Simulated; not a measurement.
**C2H5BN2: one molecule under many settings**

Aim: run C2H5BN2 under a spread of inputs, and see what each costs and gives.

Method: the settings change from run to run; program: unnamed code, Gaussian basis.

## Step 1: The molecule

The structure was relaxed beforehand with PBE0-D4 in a triple-zeta def2 set.

SMILES `B1C=NCN1`, 10 atoms, charge 0, spin multiplicity 1.

Atoms are counted from 1 here; the program's logs count them from 0.

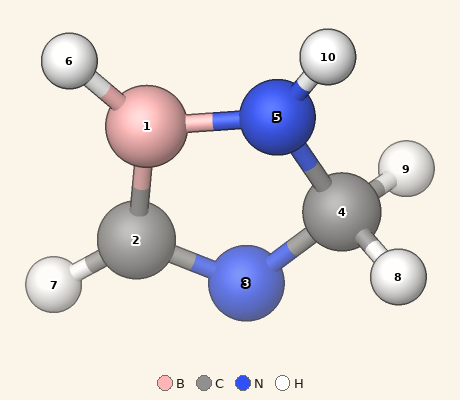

The geometry (boron pink, carbon grey, nitrogen blue, hydrogen white); atoms are numbered from 1 in the order of the file.

## Step 2: CAM-B3LYP/aug-cc-pVDZ

Set apart from the defaults: charge -1, multiplicity 2, D4 dispersion, the search for lower states set to off.

Input file in.yaml:

```yaml
crystal:
  periodic: [false, false, false]
  atoms:
    - {symbol: B, position_ang: [0.103962, 1.134827, -0.457969]}
    - {symbol: C, position_ang: [1.183277, 0.509537, 0.497900]}
    - {symbol: N, position_ang: [0.868726, -0.685851, 0.845108]}
    - {symbol: C, position_ang: [-0.377890, -1.039709, 0.229827]}
    - {symbol: N, position_ang: [-0.812236, 0.094521, -0.555747]}
    - {symbol: H, position_ang: [0.012891, 2.193585, -0.995553]}
    - {symbol: H, position_ang: [2.111584, 0.923714, 0.887591]}
    - {symbol: H, position_ang: [-0.231004, -1.933919, -0.388357]}
    - {symbol: H, position_ang: [-1.102585, -1.297909, 1.011808]}
    - {symbol: H, position_ang: [-1.673525, 0.050104, -1.071708]}
basis:
  gaussian: {orbitals: aug-cc-pVDZ}
total_charge: -1
magnetization: {spin_polarized: true, initial_magnetization: 1}
hamiltonian: {xc: {name: CAM-B3LYP}, dispersion: d4}
scf: {lower_state_search: off}
```

Run with:

```
dft run in.yaml --threads 2 --pin off --events-out ev --progress --plain --max-ram 4352MiB
```

What it wrote:

```text
Functional definition: CAM-B3LYP
  name "CAM-B3LYP"
  cite "Yanai, Tew & Handy, Chem. Phys. Lett. 393, 51 (2004) doi:10.1016/j.cplett.2004.06.011"
  cite "Iikura, Tsuneda, Yanai & Hirao, J. Chem. Phys. 115, 3540 (2001) doi:10.1063/1.1383587"
  cite "Becke, Phys. Rev. A 38, 3098 (1988) doi:10.1103/PhysRevA.38.3098"
  cite "Lee, Yang & Parr, Phys. Rev. B 37, 785 (1988) doi:10.1103/PhysRevB.37.785"
  cite "Vosko, Wilk & Nusair, Can. J. Phys. 58, 1200 (1980) doi:10.1139/p80-159"
  parameter alpha = 0.19
  parameter beta = 0.46
  parameter omega = 0.33/bohr
  parameter ac = 0.81
  # Exact exchange under (alpha + beta erf(omega r))/r, Becke's under what is left of 1/r.
  exchange = (1 - alpha - beta)*b88_x + beta*b88_x_sr(omega) + alpha*exact_x + beta*exact_x_lr(omega)
  correlation = (1 - ac)*vwn5_c + ac*lyp_c
these checks for a lower state are left out or cut short: stability, starts, cluster_reference, orbital_swaps, neighbouring_geometries, increment
1435 factors; their error is unknown
733 factors; integrals over basis functions are off by at most 4.4e-6 eV
mean field evaluation 1: about -5804.4879 eV, gradient 3.0e1 eV
mean field evaluation 2: about -5797.9993 eV, gradient 4.7e1 eV
mean field evaluation 4: about -5809.1272 eV, gradient 4.0e0 eV
mean field evaluation 8: about -5809.2562 eV, gradient 4.2e-1 eV
mean field evaluation 16: about -5809.2429 eV, gradient 5.2e-3 eV
mean field evaluation 32: about -5809.2429 eV, gradient 1.9e-5 eV
mean field -5809.27049005 eV, -213.4867528443 hartree, gradient 1.9e-6 eV, S^2 0.750695; 0 other end points of the search recorded, 0 dependent functions left out
reference -5809.27059512 eV, -213.4867567057 hartree; 19, 18 occupied and 141, 142 virtual orbitals, 1435 factors
Total energy: -5809.46076197 eV, -213.4937452086 hartree
Checks for a lower state left out: stability, starts, cluster_reference, orbital_swaps, neighbouring_geometries, increment
```

Wall time 24 s (2 threads of AMD EPYC, shared host); peak memory 0.58 GiB.

⟨S²⟩ 0.751.

## Step 3: wPBEh/pcseg-2

Changes to in.yaml since step 2:

```diff
@@ -14,6 +14,3 @@
 basis:
-  gaussian: {orbitals: aug-cc-pVDZ}
-total_charge: -1
-magnetization: {spin_polarized: true, initial_magnetization: 1}
-hamiltonian: {xc: {name: CAM-B3LYP}, dispersion: d4}
-scf: {lower_state_search: off}
+  gaussian: {orbitals: pcseg-2}
+hamiltonian: {xc: {name: wPBEh}}
```

Same command.

What it wrote, cut to the lines that bear on the results:

```text
Functional definition: wPBEh
  name "wPBEh"
  cite "Heyd, Scuseria & Ernzerhof, J. Chem. Phys. 118, 8207 (2003) doi:10.1063/1.1564060"
  cite "Krukau, Vydrov, Izmaylov & Scuseria, J. Chem. Phys. 125, 224106 (2006) doi:10.1063/1.2404663"
  cite "Heyd & Scuseria, J. Chem. Phys. 120, 7274 (2004) doi:10.1063/1.1668634"
  cite "Ernzerhof & Perdew, J. Chem. Phys. 109, 3313 (1998) doi:10.1063/1.476928"
  cite "Perdew, Burke & Ernzerhof, Phys. Rev. Lett. 77, 3865 (1996) doi:10.1103/PhysRevLett.77.3865"
  parent pbe
[...]
1062 factors; their error is unknown
89 factors; integrals over basis functions are off by at most 4.3e-7 eV
[...]
mean field -5807.83486933 eV, -213.4339947559 hartree, gradient 3.7e-5 eV, S^2 0.000000; 0 other end points of the search recorded, 0 dependent functions left out
reference -5807.83492091 eV, -213.4339966516 hartree; 18, 18 occupied and 202, 202 virtual orbitals, 1062 factors
Total energy: -5807.83492091 eV, -213.4339966516 hartree
```

It took 7 s on 2 threads of AMD EPYC, shared host; peak memory 0.37 GiB.

## Step 4: wPBEh/aug-pcseg-2

This run has unrestricted orbitals, atoms shaken by 0.03 Å, density fitting with cc-pVTZ-jkfit.

Input file in.yaml:

```yaml
crystal:
  periodic: [false, false, false]
  atoms:
    - {symbol: B, position_ang: [0.065008, 1.181869, -0.461089]}
    - {symbol: C, position_ang: [1.155511, 0.509977, 0.544067]}
    - {symbol: N, position_ang: [0.854037, -0.707690, 0.873182]}
    - {symbol: C, position_ang: [-0.394137, -1.025457, 0.229138]}
    - {symbol: N, position_ang: [-0.785887, 0.069069, -0.573051]}
    - {symbol: H, position_ang: [0.007236, 2.206896, -1.065462]}
    - {symbol: H, position_ang: [2.155919, 0.884810, 0.929707]}
    - {symbol: H, position_ang: [-0.252178, -1.962196, -0.374953]}
    - {symbol: H, position_ang: [-1.090432, -1.337979, 1.037942]}
    - {symbol: H, position_ang: [-1.658252, 0.079341, -1.060919]}
basis:
  gaussian: {orbitals: aug-pcseg-2, fitting: {mean_field: cc-pVTZ-jkfit}}
magnetization: {spin_polarized: true, initial_magnetization: 0}
hamiltonian: {xc: {name: wPBEh}}
output: {forces: true}
```

Launched as before.

What it wrote, cut to the lines that bear on the results:

```text
Functional definition: wPBEh
  name "wPBEh"
  cite "Heyd, Scuseria & Ernzerhof, J. Chem. Phys. 118, 8207 (2003) doi:10.1063/1.1564060"
  cite "Krukau, Vydrov, Izmaylov & Scuseria, J. Chem. Phys. 125, 224106 (2006) doi:10.1063/1.2404663"
  cite "Heyd & Scuseria, J. Chem. Phys. 120, 7274 (2004) doi:10.1063/1.1668634"
  cite "Ernzerhof & Perdew, J. Chem. Phys. 109, 3313 (1998) doi:10.1063/1.476928"
  cite "Perdew, Burke & Ernzerhof, Phys. Rev. Lett. 77, 3865 (1996) doi:10.1103/PhysRevLett.77.3865"
  parent pbe
[...]
545 factors; integrals over basis functions are off by at most 7.8e-1 eV
545 factors; integrals over basis functions are off by at most 3.6e-5 eV
[...]
mean field -5807.66431147 eV, -213.4277268702 hartree, gradient 1.8e-5 eV, S^2 0.000000; 0 other end points of the search recorded, 0 dependent functions left out
[...]
Atom 0 at     0.065008     1.181869    -0.461089 Å, force     0.886303    -1.566559     0.690074 eV/Å
Atom 1 at     1.155511     0.509977     0.544067 Å, force     1.119396     0.181600     0.198268 eV/Å
Atom 2 at     0.854037    -0.707690     0.873182 Å, force    -0.148916     1.212022    -0.673288 eV/Å
Atom 3 at    -0.394137    -1.025457     0.229138 Å, force     0.297309    -1.957401     0.522690 eV/Å
Atom 4 at    -0.785887     0.069069    -0.573051 Å, force    -0.380354     1.604708    -0.231982 eV/Å
Atom 5 at     0.007236     2.206896    -1.065462 Å, force    -0.120470    -0.044945     0.187154 eV/Å
Atom 6 at     2.155919     0.884810     0.929707 Å, force    -1.355995    -0.244183    -0.411843 eV/Å
Atom 7 at    -0.252178    -1.962196    -0.374953 Å, force    -0.014826     0.686189     0.320269 eV/Å
Atom 8 at    -1.090432    -1.337979     1.037942 Å, force    -0.040927     0.442304    -0.460887 eV/Å
Atom 9 at    -1.658252     0.079341    -1.060919 Å, force    -0.241522    -0.313735    -0.140454 eV/Å
Dipole moment:    -0.442792     0.025083    -0.256011 e Å
```

Run time: 34 s. Hardware: 2 threads of AMD EPYC, shared host; peak memory 1.2 GiB.

Largest force 2.048 eV/Å, dipole 2.46 D, ⟨S²⟩ 0.000.

## Step 5: B3LYP/aug-pcseg-2

This run has coordinates scaled by 1.12, D3(BJ) with three-body dispersion.

Input file in.yaml:

```yaml
crystal:
  periodic: [false, false, false]
  atoms:
    - {symbol: B, position_ang: [0.116437, 1.271006, -0.512926]}
    - {symbol: C, position_ang: [1.325271, 0.570682, 0.557648]}
    - {symbol: N, position_ang: [0.972973, -0.768153, 0.946521]}
    - {symbol: C, position_ang: [-0.423237, -1.164474, 0.257406]}
    - {symbol: N, position_ang: [-0.909704, 0.105864, -0.622436]}
    - {symbol: H, position_ang: [0.014438, 2.456816, -1.115019]}
    - {symbol: H, position_ang: [2.364975, 1.034559, 0.994102]}
    - {symbol: H, position_ang: [-0.258724, -2.165989, -0.434960]}
    - {symbol: H, position_ang: [-1.234896, -1.453658, 1.133225]}
    - {symbol: H, position_ang: [-1.874348, 0.056116, -1.200313]}
basis:
  gaussian: {orbitals: aug-pcseg-2}
hamiltonian: {xc: {name: B3LYP}, dispersion: d3bjatm}
```

The command is unchanged.

What it wrote, cut to the lines that bear on the results:

```text
Functional definition: B3LYP
  name "B3LYP"
  cite "Stephens, Devlin, Chabalowski & Frisch, J. Phys. Chem. 98, 11623 (1994) doi:10.1021/j100096a001"
  cite "Becke, Phys. Rev. A 38, 3098 (1988) doi:10.1103/PhysRevA.38.3098"
  cite "Lee, Yang & Parr, Phys. Rev. B 37, 785 (1988) doi:10.1103/PhysRevB.37.785"
  cite "Vosko, Wilk & Nusair, Can. J. Phys. 58, 1200 (1980) doi:10.1139/p80-159"
[...]
1273 factors; their error is unknown
[...]
mean field -5811.29864472 eV, -213.5612861538 hartree, gradient 3.5e-5 eV, S^2 0.000000; 0 other end points of the search recorded, 0 dependent functions left out
reference -5811.29896040 eV, -213.5612977547 hartree; 18, 18 occupied and 327, 327 virtual orbitals, 1273 factors
Total energy: -5811.61864947 eV, -213.5730461116 hartree
```

Wall time 14 s (2 threads of AMD EPYC, shared host); peak memory 0.73 GiB.

## Step 6: wPBEh/def2-TZVP

Options: charge -1, multiplicity 2, density fitting with def2-universal-jkfit, finite nuclei.

Input file in.yaml:

```yaml
crystal:
  periodic: [false, false, false]
  atoms:
    - {symbol: B, position_ang: [0.103962, 1.134827, -0.457969]}
    - {symbol: C, position_ang: [1.183277, 0.509537, 0.497900]}
    - {symbol: N, position_ang: [0.868726, -0.685851, 0.845108]}
    - {symbol: C, position_ang: [-0.377890, -1.039709, 0.229827]}
    - {symbol: N, position_ang: [-0.812236, 0.094521, -0.555747]}
    - {symbol: H, position_ang: [0.012891, 2.193585, -0.995553]}
    - {symbol: H, position_ang: [2.111584, 0.923714, 0.887591]}
    - {symbol: H, position_ang: [-0.231004, -1.933919, -0.388357]}
    - {symbol: H, position_ang: [-1.102585, -1.297909, 1.011808]}
    - {symbol: H, position_ang: [-1.673525, 0.050104, -1.071708]}
basis:
  gaussian: {orbitals: def2-TZVP, fitting: {mean_field: def2-universal-jkfit}, nuclear_model: gaussian}
total_charge: -1
magnetization: {spin_polarized: true, initial_magnetization: 1}
hamiltonian: {xc: {name: wPBEh}}
output: {forces: true}
```

Launched as before.

What it wrote, cut to the lines that bear on the results:

```text
Functional definition: wPBEh
  name "wPBEh"
  cite "Heyd, Scuseria & Ernzerhof, J. Chem. Phys. 118, 8207 (2003) doi:10.1063/1.1564060"
  cite "Krukau, Vydrov, Izmaylov & Scuseria, J. Chem. Phys. 125, 224106 (2006) doi:10.1063/1.2404663"
  cite "Heyd & Scuseria, J. Chem. Phys. 120, 7274 (2004) doi:10.1063/1.1668634"
  cite "Ernzerhof & Perdew, J. Chem. Phys. 109, 3313 (1998) doi:10.1063/1.476928"
  cite "Perdew, Burke & Ernzerhof, Phys. Rev. Lett. 77, 3865 (1996) doi:10.1103/PhysRevLett.77.3865"
  parent pbe
[...]
469 factors; integrals over basis functions are off by at most 4.0e-1 eV
469 factors; integrals over basis functions are off by at most 1.8e-7 eV
[...]
mean field -5807.04251429 eV, -213.4048762454 hartree, gradient 3.2e-5 eV, S^2 0.755600; 1 other end points of the search recorded, 0 dependent functions left out
[...]
Atom 0 at     0.103962     1.134827    -0.457969 Å, force     2.366338     0.920151     1.054971 eV/Å
Atom 1 at     1.183277     0.509537     0.497900 Å, force    -0.326904     3.126055    -1.623449 eV/Å
Atom 2 at     0.868726    -0.685851     0.845108 Å, force    -0.506710    -2.746243     0.931861 eV/Å
Atom 3 at    -0.377890    -1.039709     0.229827 Å, force     0.431961     0.397949     0.088465 eV/Å
Atom 4 at    -0.812236     0.094521    -0.555747 Å, force    -1.511104    -1.357060    -0.324232 eV/Å
Atom 5 at     0.012891     2.193585    -0.995553 Å, force    -0.075832     0.332563    -0.198289 eV/Å
Atom 6 at     2.111584     0.923714     0.887591 Å, force     0.122672     0.116383     0.023560 eV/Å
Atom 7 at    -0.231004    -1.933919    -0.388357 Å, force    -0.119635    -0.501196    -0.298373 eV/Å
Atom 8 at    -1.102585    -1.297909     1.011808 Å, force    -0.472328    -0.243861     0.268172 eV/Å
Atom 9 at    -1.673525     0.050104    -1.071708 Å, force     0.091543    -0.044741     0.077313 eV/Å
Dipole moment:    -0.572305    -0.375695    -0.185593 e Å
```

Wall time 14 s (2 threads of AMD EPYC, shared host); peak memory 0.44 GiB.

Largest force 3.538 eV/Å, ⟨S²⟩ 0.756.

## Step 7: B3LYP5/ANO-RCC-VTZP

This run has unrestricted orbitals.

Changes to in.yaml since step 6:

```diff
@@ -14,6 +14,5 @@
 basis:
-  gaussian: {orbitals: def2-TZVP, fitting: {mean_field: def2-universal-jkfit}, nuclear_model: gaussian}
-total_charge: -1
-magnetization: {spin_polarized: true, initial_magnetization: 1}
-hamiltonian: {xc: {name: wPBEh}}
+  gaussian: {orbitals: ANO-RCC-VTZP}
+magnetization: {spin_polarized: true, initial_magnetization: 0}
+hamiltonian: {xc: {name: B3LYP5}}
 output: {forces: true}
```

Launched as before.

What it wrote, cut to the lines that bear on the results:

```text
Functional definition: B3LYP5
  name "B3LYP5"
  cite "Stephens, Devlin, Chabalowski & Frisch, J. Phys. Chem. 98, 11623 (1994) doi:10.1021/j100096a001"
  cite "Becke, Phys. Rev. A 38, 3098 (1988) doi:10.1103/PhysRevA.38.3098"
  cite "Lee, Yang & Parr, Phys. Rev. B 37, 785 (1988) doi:10.1103/PhysRevB.37.785"
  cite "Vosko, Wilk & Nusair, Can. J. Phys. 58, 1200 (1980) doi:10.1139/p80-159"
[...]
1443 factors; their error is unknown
[...]
mean field -5813.79943272 eV, -213.6531884176 hartree, gradient 9.6e-6 eV, S^2 0.000000; 0 other end points of the search recorded, 0 dependent functions left out
[...]
reference -5813.79971812 eV, -213.6531989061 hartree; 18, 18 occupied and 202, 202 virtual orbitals, 1443 factors
Total energy: -5813.79971812 eV, -213.6531989061 hartree
Relativity: scalar
Atom 0 at     0.103962     1.134827    -0.457969 Å, force     0.027194     0.231510    -0.088228 eV/Å
Atom 1 at     1.183277     0.509537     0.497900 Å, force     0.227382     0.246680     0.029503 eV/Å
Atom 2 at     0.868726    -0.685851     0.845108 Å, force     0.206431    -0.109077     0.177783 eV/Å
Atom 3 at    -0.377890    -1.039709     0.229827 Å, force    -0.225084    -0.472420     0.074822 eV/Å
Atom 4 at    -0.812236     0.094521    -0.555747 Å, force    -0.201083     0.188338    -0.210775 eV/Å
Atom 5 at     0.012891     2.193585    -0.995553 Å, force     0.019662    -0.108437     0.061451 eV/Å
Atom 6 at     2.111584     0.923714     0.887591 Å, force    -0.066026    -0.018467    -0.032617 eV/Å
Atom 7 at    -0.231004    -1.933919    -0.388357 Å, force    -0.019375     0.040014     0.039338 eV/Å
Atom 8 at    -1.102585    -1.297909     1.011808 Å, force     0.034962     0.000321    -0.048061 eV/Å
Atom 9 at    -1.673525     0.050104    -1.071708 Å, force    -0.004063     0.001539    -0.003216 eV/Å
Dipole moment:    -0.407217    -0.030318    -0.239726 e Å
```

It took 29 s on 2 threads of AMD EPYC, shared host; peak memory 0.82 GiB.

Largest force 0.529 eV/Å, dipole 2.27 D, ⟨S²⟩ 0.000.

## Step 8: B3LYP5/6-31G

This run has charge +1, multiplicity 2, density fitting with cc-pVTZ-jkfit, relativity set to none.

Changes to in.yaml since step 7:

```diff
@@ -14,5 +14,5 @@
 basis:
-  gaussian: {orbitals: ANO-RCC-VTZP}
-magnetization: {spin_polarized: true, initial_magnetization: 0}
-hamiltonian: {xc: {name: B3LYP5}}
-output: {forces: true}
+  gaussian: {orbitals: 6-31G, fitting: {mean_field: cc-pVTZ-jkfit}}
+total_charge: 1
+magnetization: {spin_polarized: true, initial_magnetization: 1}
+hamiltonian: {xc: {name: B3LYP5}, pseudopotentials: {relativity: none}}
```

Launched as before.

What it wrote, cut to the lines that bear on the results:

```text
Functional definition: B3LYP5
  name "B3LYP5"
  cite "Stephens, Devlin, Chabalowski & Frisch, J. Phys. Chem. 98, 11623 (1994) doi:10.1021/j100096a001"
  cite "Becke, Phys. Rev. A 38, 3098 (1988) doi:10.1103/PhysRevA.38.3098"
  cite "Lee, Yang & Parr, Phys. Rev. B 37, 785 (1988) doi:10.1103/PhysRevB.37.785"
  cite "Vosko, Wilk & Nusair, Can. J. Phys. 58, 1200 (1980) doi:10.1139/p80-159"
[...]
545 factors; integrals over basis functions are off by at most 2.7e-3 eV
[...]
mean field -5797.35764854 eV, -213.0489639936 hartree, gradient 1.9e-5 eV, S^2 0.759068; 3 other end points of the search recorded, 0 dependent functions left out
reference -5797.35783212 eV, -213.0489707400 hartree; 18, 17 occupied and 37, 38 virtual orbitals, 545 factors
Total energy: -5797.35783212 eV, -213.0489707400 hartree
```

It took 3.9 s on 2 threads of AMD EPYC, shared host.

⟨S²⟩ 0.759.

## Step 9: revPBE/x2c-TZVPPall

Options: relativity set to scalar.

Changes to in.yaml since step 8:

```diff
@@ -14,5 +14,4 @@
 basis:
-  gaussian: {orbitals: 6-31G, fitting: {mean_field: cc-pVTZ-jkfit}}
-total_charge: 1
-magnetization: {spin_polarized: true, initial_magnetization: 1}
-hamiltonian: {xc: {name: B3LYP5}, pseudopotentials: {relativity: none}}
+  gaussian: {orbitals: x2c-TZVPPall}
+hamiltonian: {xc: {name: revPBE}, pseudopotentials: {relativity: scalar}}
+output: {forces: true}
```

The command is unchanged.

What it wrote, cut to the lines that bear on the results:

```text
Functional definition: revPBE
  name "revPBE"
  cite "Zhang & Yang, Phys. Rev. Lett. 80, 890 (1998) doi:10.1103/PhysRevLett.80.890"
  cite "Perdew, Burke & Ernzerhof, Phys. Rev. Lett. 77, 3865 (1996) doi:10.1103/PhysRevLett.77.3865"
[...]
1135 factors; their error is unknown
[...]
mean field -5815.28290390 eV, -213.7077049780 hartree, gradient 2.1e-5 eV, S^2 0.000000; 0 other end points of the search recorded, 0 dependent functions left out
[...]
reference -5815.28295558 eV, -213.7077068772 hartree; 18, 18 occupied and 207, 207 virtual orbitals, 1135 factors
Total energy: -5815.28295558 eV, -213.7077068772 hartree
Relativity: scalar
Atom 0 at     0.103962     1.134827    -0.457969 Å, force     0.298345     0.502161    -0.042388 eV/Å
Atom 1 at     1.183277     0.509537     0.497900 Å, force     0.205184     0.860028    -0.262926 eV/Å
Atom 2 at     0.868726    -0.685851     0.845108 Å, force     0.263872    -1.004616     0.620351 eV/Å
Atom 3 at    -0.377890    -1.039709     0.229827 Å, force    -0.127507    -0.294914     0.054914 eV/Å
Atom 4 at    -0.812236     0.094521    -0.555747 Å, force    -0.339935     0.014741    -0.218350 eV/Å
Atom 5 at     0.012891     2.193585    -0.995553 Å, force    -0.028830     0.147744    -0.085091 eV/Å
Atom 6 at     2.111584     0.923714     0.887591 Å, force     0.237542     0.112727     0.096743 eV/Å
Atom 7 at    -0.231004    -1.933919    -0.388357 Å, force     0.012407    -0.232856    -0.135511 eV/Å
Atom 8 at    -1.102585    -1.297909     1.011808 Å, force    -0.182105    -0.090953     0.176863 eV/Å
Atom 9 at    -1.673525     0.050104    -1.071708 Å, force    -0.338973    -0.014062    -0.204606 eV/Å
Dipole moment:    -0.421868    -0.078085    -0.227148 e Å
```

Run time: 6.5 s. Hardware: 2 threads of AMD EPYC, shared host; peak memory 0.26 GiB.

Largest force 1.210 eV/Å, dipole 2.33 D.

## Step 10: The runs in one table

| level | charge | multiplicity | geometry | functions | energy (eV) | time |
| --- | --- | --- | --- | --- | --- | --- |
| CAM-B3LYP/aug-cc-pVDZ | -1 | 2 | relaxed | 160 | -5809.461 | 24 s |
| wPBEh/pcseg-2 | 0 | 1 | relaxed | 220 | -5807.835 | 7 s |
| wPBEh/aug-pcseg-2 | 0 | 1 | shaken | 345 | -5807.664 | 34 s |
| B3LYP/aug-pcseg-2 | 0 | 1 | scaled | 345 | -5811.619 | 14 s |
| wPBEh/def2-TZVP | -1 | 2 | relaxed | 185 | -5807.043 | 14 s |
| B3LYP5/ANO-RCC-VTZP | 0 | 1 | relaxed | 220 | -5813.800 | 29 s |
| B3LYP5/6-31G | 1 | 2 | relaxed | 55 | -5797.358 | 3.9 s |
| revPBE/x2c-TZVPPall | 0 | 1 | relaxed | 225 | -5815.283 | 6.5 s |

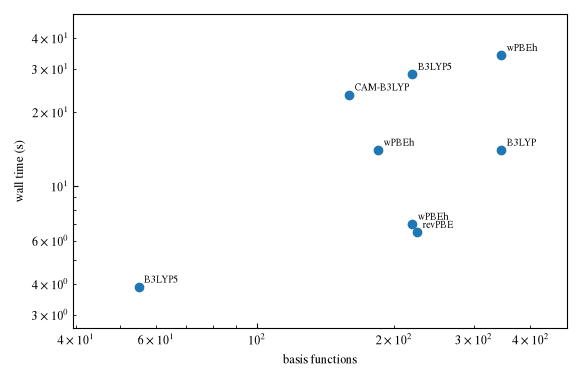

Wall time against the number of basis functions (shared host).

## Step 11: Outcome

| quantity | value |
| --- | --- |
| runs | 8 |
| quickest | B3LYP5/6-31G, 3.9 s |
| slowest | wPBEh/aug-pcseg-2, 34 s |
| spread of total energies, same state and geometry | 7.4 eV |
| dipole, same state and geometry | 2.27 to 2.33 D |

What this shows: wPBEh/aug-pcseg-2 took 9 times as long as B3LYP5/6-31G. The jobs differ in tasks and options as well as level. Total energies at one charge and spin differ by 7 eV between levels, so only differences within one level mean anything. At the PBE0-D4/def2-TZVP geometry and in the same state, runs without warnings or point charges leave forces up to 1.21 eV/Å (revPBE/x2c-TZVPPall), against 2.0 eV/Å where the atoms were moved.
